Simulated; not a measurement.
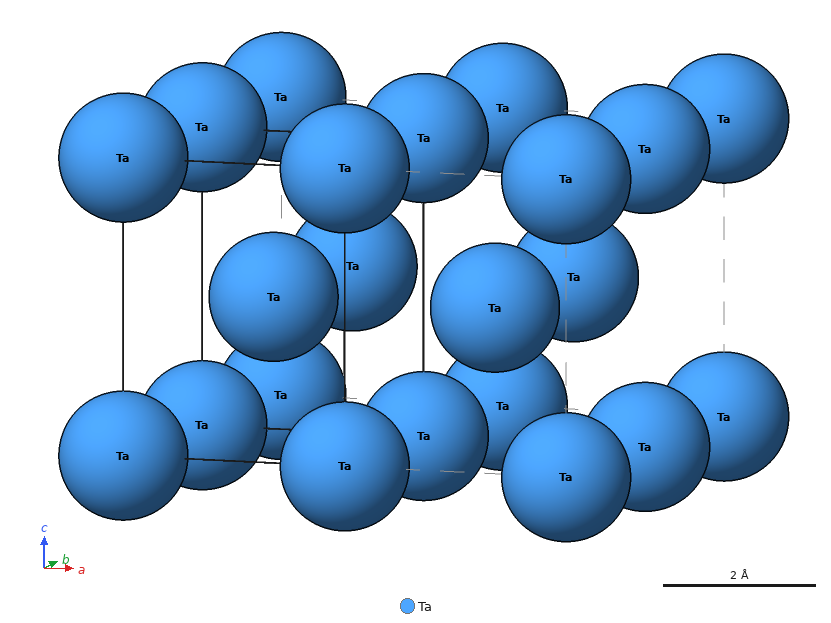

An orthographic spheres-only view of the structure, slightly off an axis. Solid lines give the conventional unit cell, repeated here 2×2×1 times.

Description:

- The element is tantalum.
- The structure has I4/mmm (No. 139) symmetry and a body-centred tetragonal lattice.
- The cell holds two atoms.
- About every Ta there are twelve Ta in a cuboctahedral arrangement at about 3.0 to 3.1 Å.

Origin of the cell: a structure as deposited in the Crystallography Open Database. The cell was then strained or its atoms displaced on purpose. It went into a calculation with the program.

At this level of theory the run's own cell isn't at rest (stretched, at -10 GPa), so its distances can differ from those at equilibrium, the more so the softer the solid.

Run time: the PBEsol single point behind this took 21 s (wall time) on 2 threads of AMD EPYC 7571, with a peak memory of 0.54 GiB. The host was shared, so the time is rough. The program was a development build.
